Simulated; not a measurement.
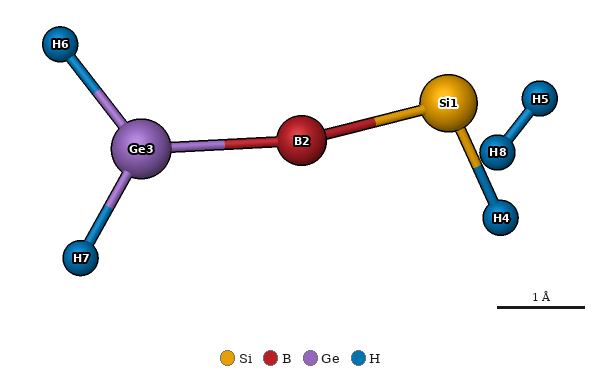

*The structure (ball-and-stick view, seen at a tilt; atoms are numbered from 1 in the order of the input). Sticks mark near contacts.*

Bond lengths as drawn: B–Ge 1.87 Å, B–Si 1.90 Å, Ge–H 1.53 Å, H–H 0.81 Å and H–Si 1.50 Å.

## Single-point calculation of GeBSiH5

GeBSiH5, computed with RKS PBE-D4/def2-TZVPP.

The geometry comes from this level: PBE0-D4/def2-TZVP.

The program's output
```
Functional definition: PBE
  name "PBE"
  cite "Perdew, Burke & Ernzerhof, Phys. Rev. Lett. 77, 3865 (1996) doi:10.1103/PhysRevLett.77.3865"
  parent pbe
  parameter kappa = 0.804
  parameter beta = 0.06672455060314922
  exchange = pbe_x(kappa = kappa, mu = beta*pi^2/3)
  correlation = pbe_c(beta = beta)
1110 factors; their error is unknown
mean field evaluation 1: about -65126.8996 eV, gradient 5.5e1 eV
mean field evaluation 2: about -65098.1250 eV, gradient 9.4e1 eV
mean field evaluation 4: about -65133.6553 eV, gradient 1.8e1 eV
mean field evaluation 8: about -65135.4800 eV, gradient 9.2e-2 eV
mean field evaluation 16: about -65135.4493 eV, gradient 1.0e-4 eV
mean field -65135.44933964 eV, -2393.6836128384 hartree, gradient 5.5e-5 eV, S^2 0.000000; 0 other end points of the search recorded, 0 dependent functions left out
reference -65135.44938307 eV, -2393.6836144347 hartree; 28, 28 occupied and 163, 163 virtual orbitals, 1110 factors
Total energy: -65135.63011477 eV, -2393.6902562020 hartree
```

This output came from the following input.

The input
```yaml
crystal:
  periodic: [false, false, false]
  atoms:
    - {symbol: Si, position_ang: [-1.633685, 1.297839, -0.723722]}
    - {symbol: B, position_ang: [-0.088543, 0.364135, -0.137092]}
    - {symbol: Ge, position_ang: [1.070728, -0.754910, 0.821078]}
    - {symbol: H, position_ang: [-1.847732, 0.849227, -2.139459]}
    - {symbol: H, position_ang: [-0.926245, 2.852618, -1.307268]}
    - {symbol: H, position_ang: [1.044939, -0.877075, 2.342893]}
    - {symbol: H, position_ang: [2.200812, -1.546052, 0.168621]}
    - {symbol: H, position_ang: [-0.347893, 2.333815, -1.547987]}
basis:
  gaussian: {orbitals: def2-TZVPP}
hamiltonian: {xc: pbe, dispersion: d4}
```

Launch command:
```bash
dft run in.yaml --threads 2 --pin off --events-out ev --progress --plain --max-ram 4352MiB
```

Summary

| quantity | value |
| --- | --- |
| outcome | converged |
| total energy | −65135.6301 eV |
| mean-field energy | −65135.4494 eV |
| dispersion energy | −0.1807 eV |
| SCF solution under orbital rotations | stable |
| hardware | 2 threads of Arm Neoverse V2, 23 GiB of memory available, shared host |
| wall time | 2.2 s (CPU time 4.1 s) |
| peak memory | 0.2 GiB |
